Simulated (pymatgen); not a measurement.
# Two forms of CaFe₂O₄ told apart by their powder lines

CaFe₂O₄ is shown here in two structures: orthorhombic Pnma with a = 9.243 Å, b = 3.026 Å and c = 10.723 Å, and trigonal R3m with a = 6.222 Å and c = 15.812 Å; both cells were computed by DFT. Both patterns are computed, not measured: kinematic X-ray intensities for Co Kα₁ radiation (1.7890 Å) from 10° to 50°, with B factors of 0.6 to 0.8 Å² and neutral spherical atoms. Only the 25 strongest lines are included.

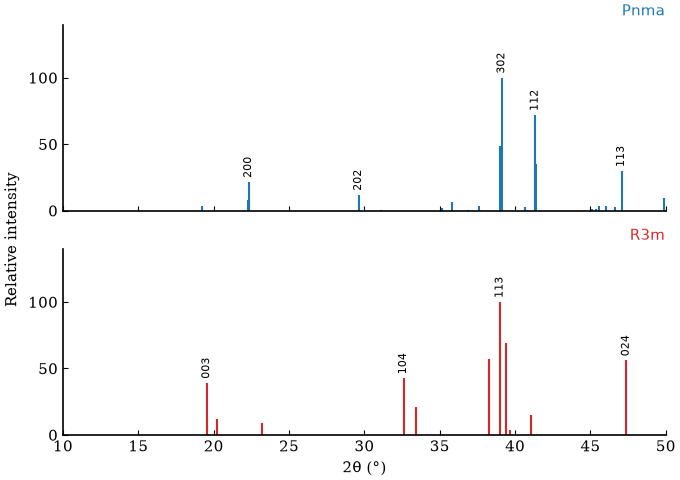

A line at 38.29° (57 %) points to R3m: Pnma has none within 0.6° of it. The Pnma form takes 10.7 Å³ an atom, the R3m form 12.6 Å³. The simulation doesn't tell which of the two is stable.

What the underlying runs cost (pymatgen, X-ray powder pattern, CaFe2O4): 2 runs, 1.5 s each, on 1 thread of Arm Neoverse V1, shared host.
